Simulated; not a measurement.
# H_F (+1) in a 54-atom cell of LiF (Fm-3m), part 2 of 2

Aim: the structure, spin and electronic states of H_F in LiF (Fm-3m) with charge +1. The model is a cell of 54 host atoms with 1 F taken out and 1 H put in.

Plane-wave PAW DFT, PBEsol and HSE06; relaxation and single points of a defect supercell at fixed charge in a uniform background.

So far: The starting structure; Relaxing the atoms, PBEsol.

**3. Relaxation, HSE06**

Level of this step: plane-wave PAW DFT, HSE06; relaxation of all atoms of a supercell at fixed charge in a uniform background; PAW set soft_1.

A change of functional changes the forces, most of all where a carrier localises, so the structure is relaxed again under HSE06.

The sampling is now the zone centre alone.

File qp1_M1.hrelax/input.yaml:

```yaml
crystal:
  checkpoint: "../qp1_M1.relax.run"
  host: checkpoint
total_charge: 1
basis:
  ecutwfc: 420
  xc_grid: 2
hamiltonian:
  xc: hse06
  pseudopotentials: { kind: paw, paw: { folder: soft_1 } }
kpoints:
  mp_grid: { grid: [1, 1, 1] }
magnetization:
  spin_polarized: true
  initial_magnetization: 1
  spin_locking: { lock_magnetization: hard }
scf:
  occupations: { method: fixed }
  max_iter: 80
output:
  forces: true
  charged_corrections:
    epsilon: 2.09
    static_epsilon: 9.46
    defect_position: [0.5, 0.5, 0.5]
relax:
  f_tol: 0.03
  max_steps: 40
  escape_saddle: false
checkpoint:
  read: "../qp1_M1.relax.run"
  write: "../qp1_M1.hrelax.run"
  compress: false
  write_wavefunctions: true
  write_every: 100000
```

The run is started by

```sh
dft run input.yaml --threads 4 --pin off --max-ram 14131MiB --backend cpu --events-out ev --progress --plain --runs-dir out
```

Numbers of over 12 decimals in the logs are rounded to 6 here.

Output:

```text
[...]
Warning: checkpoint.read: hamiltonian.xc differs: saved pbesol, current hse06; the SCF iterates under this deck's functional from the saved state
crystal.checkpoint: the structure is that of <dir>, a `relax` run, at its step 5: its result, under pbesol at a charge of 1 e; 54 atoms read, 0 with a starting moment; this deck's functional is hse06; crystal.structure_sha256 for this input is
exact exchange: scf.exx.singularity resolves to wigner_seitz, which cuts the screened interaction at the faces of the exchange supercell's Wigner-Seitz cell, so that each pair interacts once, at the shortest of its separations (the periodic images that this [...]
[...]
davidson cushion auto → on  (no smearing: the cushion is to keep the highest requested band from converging to the state above it; pin scf.eigensolver.cushion to override)
Crystal: 54 atoms, lattice volume = 434.138 Å³
Basis set: ecut = 420 eV, 8441 PW (Γ), exchange–correlation on 120×120×120 points (8 copies of the dense FFT grid, shifted against one another)
Bands: 186, of which v1, the nominal top of the filled ones, is band 132 counted from 1 (131 counted from 0)
Symmetry: 1 space group operations
[...]
k-points: 1
[...]
Starting moments: Σ|m| = 1 μB on 54 of 54 sites; this step starts from the density that it was given
[...]
SCF iter   9: F=-26644.260402 eV  HF=-26644.260402 eV  |F-HF|=3.17e-8  |Δ(HF+E_count)|=   1.16e-7  Δρ=1.33e-6 (↑1.03e-6 ↓1.33e-6)  dr2=7.45e-9  dr2_m=3.53e-9  M=1.000 μB ∫|m|=1.036 μB  ethr=5.96e-11  ⟨swp⟩=4.5  Hψ=1065  notcnv=0
SCF 1 converged in 9 iterations: F = -26644.260402 eV  dr2 = 7.45e-9
[...]
Exchange kernel: α = 0.2500, screened, ω = 0.2079 Å⁻¹, Wigner–Seitz truncation, v(0) = 756.1773 eV·Å³, q-mesh 1×1×1, nearest image of the exchange supercell L = 8.50 Å, pair-density grid 36×36×36, without the augmentation charges, whose exchange is taken in [...]
Frozen-core exchange: fock
[...]
SCF iter   7: F=-26643.042708 eV  HF=-26643.042707 eV  |F-HF|=1.31e-6  |Δ(HF+E_count)|=   4.07e-6  Δρ=9.51e-6 (↑9.51e-6 ↓8.34e-6)  dr2=5.59e-7  dr2_m=1.60e-7  M=1.000 μB ∫|m|=1.037 μB  ethr=1.46e-8  ⟨swp⟩=5.0  Hψ=1064  notcnv=0
SCF 2 stopped early in 7 iterations: F = -26643.042708 eV  dr2 = 5.59e-7
  Residual-converged pass: ⟨swp⟩=3.0  Hψ=786  notcnv=0  max |occ|·‖R‖ = 6.3e-6 eV (tolerance 6.7e-6 eV)  dr2=5.53e-7  dr2_m=1.61e-7  dr2_onsite=4.30e-8  max |Δocc| = 0.0e0
hybrid outer 1: dexx = +6.528e-2 eV, tail = 1.13e-4 eV
SCF iter   1: F=—  HF=-26643.044397 eV  |F-HF|=—  |Δ(HF+E_count)|=         —  Δρ=2.14e-5 (↑2.02e-5 ↓2.14e-5)  dr2=3.25e-6  dr2_m=3.03e-8  M=1.000 μB ∫|m|=1.037 μB  β_m=0.30  ethr=2.15e-7  ⟨swp⟩=4.0  Hψ=983  notcnv=0
[...]
SCF iter   4: F=-26643.044398 eV  HF=-26643.044398 eV  |F-HF|=8.29e-10  |Δ(HF+E_count)|=   8.79e-8  Δρ=2.45e-6 (↑2.17e-6 ↓2.45e-6)  dr2=3.29e-8  dr2_m=2.17e-9  M=1.000 μB ∫|m|=1.037 μB  ethr=1.26e-10  ⟨swp⟩=4.0  Hψ=1102  notcnv=0
SCF 3 converged in 4 iterations: F = -26643.044398 eV  dr2 = 3.29e-8
[...]
hybrid outer 2: dexx = +1.027e-6 eV, tail = 9.97e-8 eV, Δε = 8.62e-4 eV (about 2.75e-5 eV left of the loop's levels), ΔF = 6.20e-4 eV/Å (tail 1.90e-4)
this state was not tested for a lower state beside it, because the functional holds exact exchange (a hybrid, or Hartree-Fock), whose exchange loop this test does not read (fock_operator); [...]
relax step   1: F+E_penalty+E_count = -26643.04439834 eV  Δ(F+E_penalty+E_count) = +0.000e0 eV  max|allowed force component| = 1.033e-1 eV/Å  Δτ_max = 0.0000 Å  (20 SCF iters, accepted)
[...]
relax step   2: F+E_penalty+E_count = -26643.04701353 eV  Δ(F+E_penalty+E_count) = -2.615e-3 eV  max|allowed force component| = 5.185e-2 eV/Å  Δτ_max = 0.0064 Å  (9 SCF iters, accepted)
[...]
relax step   3: F+E_penalty+E_count = -26643.04812635 eV  Δ(F+E_penalty+E_count) = -1.113e-3 eV  max|allowed force component| = 2.846e-3 eV/Å  Δτ_max = 0.0067 Å  (8 SCF iters, accepted)
hybrid SCF converged: 2 outer / 8 inner (+0 warm-up), last move |dexx| = 1.10e-7 eV, tail = 2.63e-8 eV
Magnetization: 1.0000 μB (132.0000 up, 131.0000 down)
Absolute magnetization: 1.0357 μB (∫|ρ↑−ρ↓|, with the PAW one-centre terms)
[...]
Per-site moments (μB) at R_I (Å): [(1.3427154056972139e-5, 0.814438), (1.2189378281747531e-5, 0.824467), (0.000161141, 0.824494), [... 51 left out ...]
Free energy (F): -26643.048126 eV
[...]
Internal energy: -26643.048126 eV  (E = F + TS)
E sigma→0 (E₀):  -26643.048126 eV
Fermi energy:    -0.731042 (↑ -0.736653, ↓ -0.731042) eV
[...]
--- Forces (eV/Å), atoms counted from 1 ---
  atom   1  Li     0.00011284     0.00008394     0.00011882
  atom   2  F      0.00049312     0.00038958     0.00045911
  [... 23 atoms left out ...]
  atom  26  F      0.00231631     0.00228397    -0.00023493
  [... 1 atom left out ...]
  atom  28  H     -0.00001417     0.00006358     0.00005378
  atom  29  Li     0.00010986     0.00036880     0.00157576
  [... 2 atoms left out ...]
  atom  32  F      0.00002689     0.00268923    -0.00284298
  atom  33  Li     0.00008987     0.00150395     0.00049843
  [... 1 atom left out ...]
  atom  35  Li    -0.00166449    -0.00028774    -0.00028645
  [... 8 atoms left out ...]
  atom  44  F      0.00281187     0.00018957    -0.00273027
  atom  45  Li     0.00159445     0.00045243     0.00015932
  [... 1 atom left out ...]
  atom  47  Li     0.00000732    -0.00159182    -0.00053986
  [... 3 atoms left out ...]
  atom  51  Li    -0.00044156    -0.00074454    -0.00168693
  [... 3 atoms left out ...]
  max |Σ_I F_I| component: 1.45e-4 eV/Å
--- Charged-cell corrections in eV (Makov–Payne, q = +1.000 e, ε = 9.460) ---
[...]
E_corr1          = +0.290309  (monopole, q²α_M/2εL)
[...]
--- Band table (eV) ---
[...]
guard bands above this table: 17 of the run's 186 bands. The solve was not asked for them (output.publish_guard_bands: true or output.eigenvalues: true publishes all)
--- Relaxed structure (3 steps of the walk, 3 accepted, 0 SCFs on fresh bases) ---
  F+E_penalty+E_count = -26643.04812635 eV   max|allowed force component| = 2.846e-3 eV/Å
  atoms:
    - { symbol: Li, position: [-0.000400, 6.201044064939201e-6, 0.000933] }
    - { symbol: F, position: [0.165895, 0.166302, 0.167222] }
    [... 23 atoms left out ...]
    - { symbol: F, position: [0.499602, 0.500022, 0.173761] }
    [... 1 atom left out ...]
    - { symbol: H, position: [0.499588, 0.500018, 0.500934] }
    - { symbol: Li, position: [0.315084, 0.315502, 0.685436] }
    [... 2 atoms left out ...]
    - { symbol: F, position: [0.499605, 0.827217, 0.173734] }
    - { symbol: Li, position: [0.315070, 0.684516, 0.316438] }
    [... 1 atom left out ...]
    - { symbol: Li, position: [0.315105, 0.684531, 0.685455] }
    [... 8 atoms left out ...]
    - { symbol: F, position: [0.826800, 0.500016, 0.173725] }
    - { symbol: Li, position: [0.684095, 0.315510, 0.316404] }
    [... 1 atom left out ...]
    - { symbol: Li, position: [0.684141, 0.315508, 0.685425] }
    [... 3 atoms left out ...]
    - { symbol: Li, position: [0.684124, 0.684527, 0.316455] }
    [... 3 atoms left out ...]
```

Run time: 2.4 min. Hardware: 4 threads of Arm Neoverse V1, shared host; peak memory 1.2 GiB.

Step by step:

```csv
step,energy less that of the first step (eV),largest force component (eV/Å)
1,0.0000,0.1033
2,-0.0026,0.0519
3,-0.0037,0.0028
```

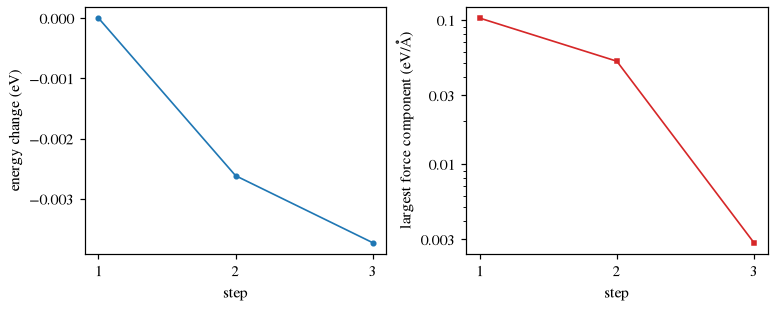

Energy and largest force along the relaxation.

The atoms that moved most (Å):

```csv
atom,dx,dy,dz,length
Li51,-0.001,0.000,0.013,0.013
Li35,0.013,0.000,0.000,0.013
Li29,0.000,0.000,-0.013,0.013
Li45,-0.013,0.000,0.000,0.013
Li47,0.000,0.012,0.000,0.012
Li33,0.000,-0.012,0.001,0.012
```

The largest force component ends at 0.0028 eV/Å, within the tolerance of 0.03 eV/Å. The energy fell by 0.00 eV.

Neighbours of H28 at the end:

```csv
atom,distance (Å)
Li33,2.218
Li29,2.218
Li35,2.218
Li45,2.218
Li47,2.218
Li51,2.218
F46,2.781
F26,2.781
F10,2.781
F16,2.781
F12,2.781
F24,2.781
F22,2.781
F34,2.781
F30,2.781
F32,2.781
```

**4. Levels and charges at this geometry**

This run also reports how far each state near the gap is spread, and the spin density at the nuclei.

File qp1_M1.hyb/input.yaml:

```yaml
crystal:
  checkpoint: "../qp1_M1.hrelax.run"
  host: checkpoint
total_charge: 1
basis:
  ecutwfc: 420
  xc_grid: 2
hamiltonian:
  xc: hse06
  pseudopotentials: { kind: paw, paw: { folder: soft_1 } }
kpoints:
  mp_grid: { grid: [1, 1, 1] }
magnetization:
  spin_polarized: true
  initial_magnetization: 1
  spin_locking: { lock_magnetization: hard }
scf:
  occupations: { method: fixed }
  max_iter: 80
output:
  forces: true
  charged_corrections:
    epsilon: 2.09
    static_epsilon: 9.46
    defect_position: [0.5, 0.5, 0.5]
  eigenvalues: true
  eigenstates: { localisation: true }
  populations: true
  efg: {}
  write_density: true
  write_potential: true
  volumetric_format: npy
checkpoint:
  read: "../qp1_M1.hrelax.run"
  write: "../qp1_M1.hyb.run"
  compress: false
  write_wavefunctions: false
  write_every: 100000
```

Output:

```text
[...]
Crystal: 54 atoms, lattice volume = 434.138 Å³
Basis set: ecut = 420 eV, 8441 PW (Γ), exchange–correlation on 120×120×120 points (8 copies of the dense FFT grid, shifted against one another)
Bands: 186, of which v1, the nominal top of the filled ones, is band 132 counted from 1 (131 counted from 0)
Symmetry: 1 space group operations
[...]
k-points: 1
[...]
Stability of the state it starts from, as read at its close in the collinear treatment: not read, because the functional holds exact exchange (a hybrid, or Hartree-Fock), whose exchange loop this test does not read (fock_operator); its run was given moments
[...]
Frozen-core exchange: fock
[...]
--- Charged-cell corrections in eV (Makov–Payne, q = +1.000 e, ε = 2.090 of the electrons, 9.460 with the ions) ---
[...]
E_corr1          = +1.314032  (monopole, q²α_M/2εL)
  F Makov-Payne    = n/a  (the rows are of the electrons' constant alone; dft place-levels tells what screens the charge)
[...]
--- Band table (eV) ---
[...]
--- Löwdin populations: 54 sites ---
  site symbol       q [e]    m [muB]
     0     Li      2.2050     0.0017
     1      F      7.7394     0.0001
  [... 23 atoms left out ...]
    25      F      7.7360     0.0065
  [... 1 atom left out ...]
    27      H      0.9534     0.8712
    28     Li      2.2060     0.0079
  [... 2 atoms left out ...]
    31      F      7.7360     0.0065
    32     Li      2.2060     0.0079
  [... 1 atom left out ...]
    34     Li      2.2060     0.0079
  [... 8 atoms left out ...]
    43      F      7.7360     0.0065
    44     Li      2.2060     0.0079
  [... 1 atom left out ...]
    46     Li      2.2060     0.0079
  [... 3 atoms left out ...]
    50     Li      2.2060     0.0079
  [... 3 atoms left out ...]
  spilling = 0.004864 (of n_electrons = 263.000000)
[key lines of the parts left out:]
Magnetization: 1.0000 μB (132.0000 up, 131.0000 down)
Free energy (F): -26643.048126 eV
Fermi energy:    -0.731040 (↑ -0.736651, ↓ -0.731040) eV
```

Wall time 52 s (4 threads); peak memory 1.1 GiB.

The column dr2 measures how far the density is from self-consistency, as an energy; F and HF (Harris–Foulkes) agree once it is small.

States next to the filling edge at the first k-point, on the run's own zero (eigenstates.tsv). The participation number counts the atoms that a state is spread over, of 54; bands count from 0.

```csv
spin,band,energy (eV),occupation,participation,largest share on,share
down,125,-0.833,1.00,13.8,F4,0.13
down,126,-0.833,1.00,13.7,F20,0.14
down,127,-0.833,1.00,13.7,F2,0.14
down,128,-0.731,1.00,26.3,F4,0.06
down,129,-0.731,1.00,26.3,F20,0.06
down,130,-0.731,1.00,26.3,F2,0.06
down,131,4.800,0.00,2.1,H28,0.68
down,132,11.156,0.00,51.9,Li3,0.02
down,133,12.246,0.00,30.7,H28,0.09
down,134,12.246,0.00,30.0,H28,0.09
down,135,12.246,0.00,30.9,H28,0.09
up,126,-0.837,1.00,13.5,F4,0.14
up,127,-0.837,1.00,13.5,F20,0.14
up,128,-0.837,1.00,13.4,F2,0.14
up,129,-0.737,1.00,25.9,F4,0.06
up,130,-0.737,1.00,25.9,F20,0.07
up,131,-0.737,1.00,25.9,F2,0.06
up,132,11.063,0.00,52.6,Li3,0.02
up,133,11.859,0.00,12.9,H28,0.23
up,134,11.859,0.00,12.8,H28,0.23
up,135,11.860,0.00,12.9,H28,0.23
up,136,12.408,0.00,33.4,F24,0.05
```

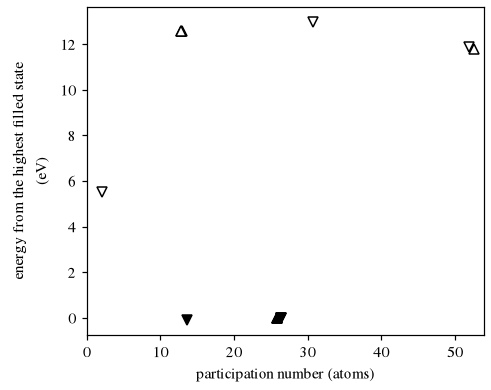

States next to the filling edge at the first k-point: energy against spread. Filled marks are occupied, open marks empty; triangles up and down are the spins.

Under HSE06 at the zone centre alone, the highest filled state is spin down, spread over 26 of 54 atoms, and the lowest empty one, 5.53 eV above it, is spin down, spread over 2 of 54 atoms.

Löwdin populations of the atoms near the centre, and their excess over far atoms of the same element, which can also hold differences between inequivalent host sites (the log counts sites from 0):

```csv
atom,distance from the centre (Å),electrons,excess
H28,0.01,0.953,-
Li45,2.21,2.206,0.001
Li33,2.21,2.206,0.001
Li51,2.22,2.206,0.001
Li29,2.22,2.206,0.001
Li47,2.22,2.206,0.001
Li35,2.22,2.206,0.001
F26,2.77,7.736,-0.005
```

The largest moments in the atoms' spheres: H28 0.72, F46 0.01, F26 0.01, F10 0.01, F16 0.01, F24 0.01 μB.

Isotropic hyperfine couplings from the contact spin densities (Fermi contact term with core polarisation, no dipolar part), the largest:

```csv
atom,isotope,distance from the centre (Å),contact spin density (e/Å³),A (MHz)
H28,1H,0.01,2.20,1455.3
F46,19F,2.78,0.0508,31.7
F26,19F,2.77,0.0508,31.7
F10,19F,2.78,0.0508,31.7
F16,19F,2.78,0.0508,31.7
F24,19F,2.78,0.0508,31.7
F12,19F,2.79,0.0508,31.6
F22,19F,2.78,0.0508,31.6
F32,19F,2.78,0.0508,31.6
F30,19F,2.79,0.0507,31.6
```

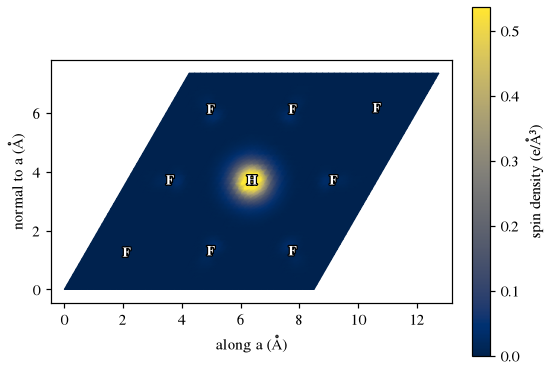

Spin density in the ac plane at fractional y = 0.500, through the centre, with atoms of F and H within 0.45 Å of it.

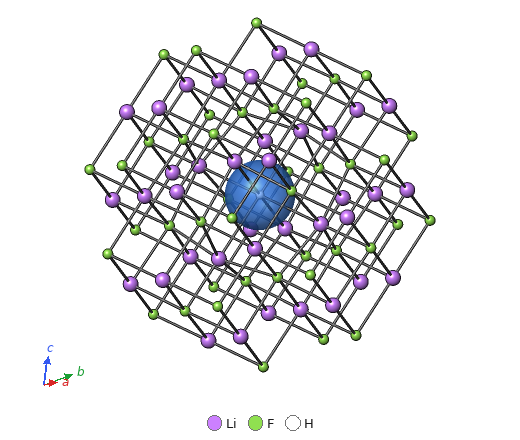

Surface of spin density = 0.047 e/Å³, which holds about 70 % of the integral of its size. Atoms within 5.5 Å of the centre are drawn.

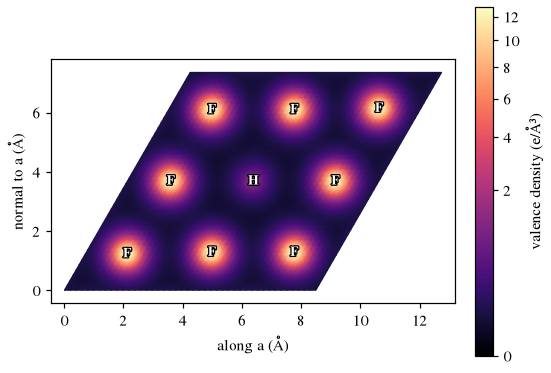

Valence density in the ac plane at fractional y = 0.500, through the centre, with atoms of F and H within 0.45 Å of it. It is the smooth field of the valence electrons, not physical close to the nuclei. The colour scale is stretched toward low values.

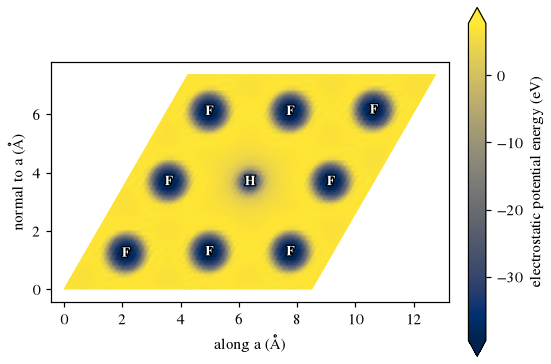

Electrostatic potential energy in the ac plane at fractional y = 0.500, through the centre, with atoms of F and H within 0.45 Å of it. With pseudopotentials it is smooth inside the atoms' cores, unlike the true potential.

**5. Single point on the relaxed structure**

The energy is taken again at one point at (¼, ¼, ¼), on the same structure.

The sampling is now one point at (¼, ¼, ¼).

File qp1_M1.hybq/input.yaml:

```yaml
crystal:
  checkpoint: "../qp1_M1.hrelax.run"
  host: checkpoint
total_charge: 1
basis:
  ecutwfc: 420
  xc_grid: 2
hamiltonian:
  xc: hse06
  pseudopotentials: { kind: paw, paw: { folder: soft_1 } }
kpoints:
  mp_grid: { grid: [1, 1, 1], shift: [0.25, 0.25, 0.25] }
magnetization:
  spin_polarized: true
  initial_magnetization: 1
  spin_locking: { lock_magnetization: hard }
scf:
  occupations: { method: fixed }
  max_iter: 80
output:
  forces: true
  charged_corrections:
    epsilon: 2.09
    static_epsilon: 9.46
    defect_position: [0.5, 0.5, 0.5]
  eigenvalues: true
checkpoint:
  read: "../qp1_M1.hrelax.run"
  write: "../qp1_M1.hybq.run"
  compress: false
  write_wavefunctions: false
  write_every: 100000
```

Output:

```text
[...]
Warning: kpoints.mp_grid.shift: disabling space-group detection — at a shift other than 0 and half a step a hybrid functional's run that is held to the crystal's symmetry can end above its lowest state, and by default nothing tells of it, so the full k-mesh [...]
[...]
Crystal: 54 atoms, lattice volume = 434.138 Å³
Basis set: ecut = 420 eV, 8441 PW (Γ), exchange–correlation on 120×120×120 points (8 copies of the dense FFT grid, shifted against one another)
Bands: 186, of which v1, the nominal top of the filled ones, is band 132 counted from 1 (131 counted from 0)
Symmetry: 1 space group operations
k-points: 1
[...]
Frozen-core exchange: fock
[...]
SCF iter   5: F=-26643.250149 eV  HF=-26643.250149 eV  |F-HF|=1.95e-7  |Δ(HF+E_count)|=   6.47e-5  Δρ=4.32e-5 (↑3.42e-5 ↓4.32e-5)  dr2=5.63e-6  dr2_m=2.14e-6  M=1.000 μB ∫|m|=1.039 μB  ethr=5.80e-8  ⟨swp⟩=3.0  Hψ=852  notcnv=0
[...]
--- Forces (eV/Å), atoms counted from 1 ---
  atom   1  Li     0.00011221     0.00008439     0.00011935
  atom   2  F      0.00047251     0.00038627     0.00043038
  [... 23 atoms left out ...]
  atom  26  F      0.00088787     0.00094470    -0.00114388
  [... 1 atom left out ...]
  atom  28  H     -0.00001515     0.00006331     0.00005403
  atom  29  Li    -0.00150522    -0.00124354     0.00980497
  [... 2 atoms left out ...]
  atom  32  F      0.00003945    -0.00154520     0.00143007
  atom  33  Li    -0.00152688     0.00973399    -0.00111066
  [... 1 atom left out ...]
  atom  35  Li    -0.00989327     0.00132539     0.00132635
  [... 8 atoms left out ...]
  atom  44  F     -0.00148415     0.00020931     0.00154306
  atom  45  Li     0.00982258    -0.00115787    -0.00145272
  [... 1 atom left out ...]
  atom  47  Li     0.00162263    -0.00981888     0.00106985
  [... 3 atoms left out ...]
  atom  51  Li     0.00117032     0.00086273    -0.00991021
  [... 3 atoms left out ...]
  max |Σ_I F_I| component: 1.31e-5 eV/Å
[...]
E_corr1          = +1.314032  (monopole, q²α_M/2εL)
[...]
--- Band table (eV) ---
[...]
[key lines of the parts left out:]
Magnetization: 1.0000 μB (132.0000 up, 131.0000 down)
Free energy (F): -26643.252638 eV
Fermi energy:    -0.757501 (↑ -0.763883, ↓ -0.757501) eV
```

It took 2.6 min on 4 threads; peak memory 1.9 GiB.

Under HSE06 at one point at (¼, ¼, ¼) the largest force component on this structure is 0.01 eV/Å. Filled and empty levels lie 5.54 eV apart.

The largest moments in the atoms' spheres: H28 0.72, F46 0.01, F26 0.01, F10 0.01, F22 0.01, F30 0.01 μB.

From the caveats of place-levels on the HSE06 run of this state at one point at (¼, ¼, ¼), each cut to its opening words:

- charge +1 (1 μB): how wide its charge is, is not read beside other atoms or cores, and a band state would take no correction
- charge +1 (1 μB): its alignment with the host at atomic sites is doubtful: the cell is too small to show whether the defect's potential has decayed: take a larger one
- charge +1 (1 μB): flagged: stability check not made

**6. What came out**

```yaml
charge: +1
total_moment: 1.00 μB, locked in the input
energy_gained_in_the_first_finished_relaxation_of_this_state_as_set_up: 1.28 eV, from the randomly displaced start
largest_displacement_from_the_ideal_sites_hse06: 0.21 Å, counted against the far atoms
neighbours_of_h28_hse06: Li 2.22, Li 2.22, Li 2.22, Li 2.22, Li 2.22, Li 2.22 Å
correction_by_place_levels_image_charge_and_alignment_hse06: 0.17 eV
move_of_h28_off_its_site: 0.00 Å
highest_filled_state_at_the_first_k_point: spin down, spread over 26 of 54 atoms
lowest_empty_state_at_the_first_k_point: 5.53 eV above it, spin down, spread over 2 of 54 atoms
largest_moment_in_an_atom_s_sphere: 0.72 μB on H28, 0.0 Å from the centre
largest_contact_hyperfine_coupling: 1455 MHz (1H, H28)
largest_moment_in_an_atom_s_sphere: 0.72 μB on H28, 0.0 Å from the centre
```

In words: At charge +1 the cell relaxes by 1.28 eV from its start (a figure that depends in part on that start) in its first finished relaxation; after the last one (HSE06) atoms stand up to 0.21 Å from the ideal sites; at the first k-point the highest filled state is spread over 26 of 54 atoms and the lowest empty one lies 5.53 eV above it. place-levels (HSE06) holds charge +1 at 1 μB, and puts (+1/0) at 3.33 eV above the valence top, with a gap of 11.55 eV. The energy fell by 1.283 eV from the randomly displaced start; against the sites as typed, Li33 ends farthest off, by 0.20 Å, once the mean shift is taken out. Under HSE06, from the first step to the last the energy fell by 0.004 eV, and the largest move was 0.013 Å (Li51). Keep in mind: one k-point off the zone centre stands for the whole zone; the images are only 8.5 Å apart.

[Logs are printed without paths, hosts, clocks, repeated set-up lines and the standing remarks that a program may print on its own settings, such as how far it seeks lower states.]

[Hosts, paths, dates, database ids (printed as entryN), source tags and the programs' standing remarks are cut or masked in the printed files.]

[A defect's name tells the site on which it was built; relaxed atoms can leave that site.]

[For some hosts the program warned that the k-mesh of the response run may be too coarse for force constants and the static dielectric constant; such warnings are not shown here.]
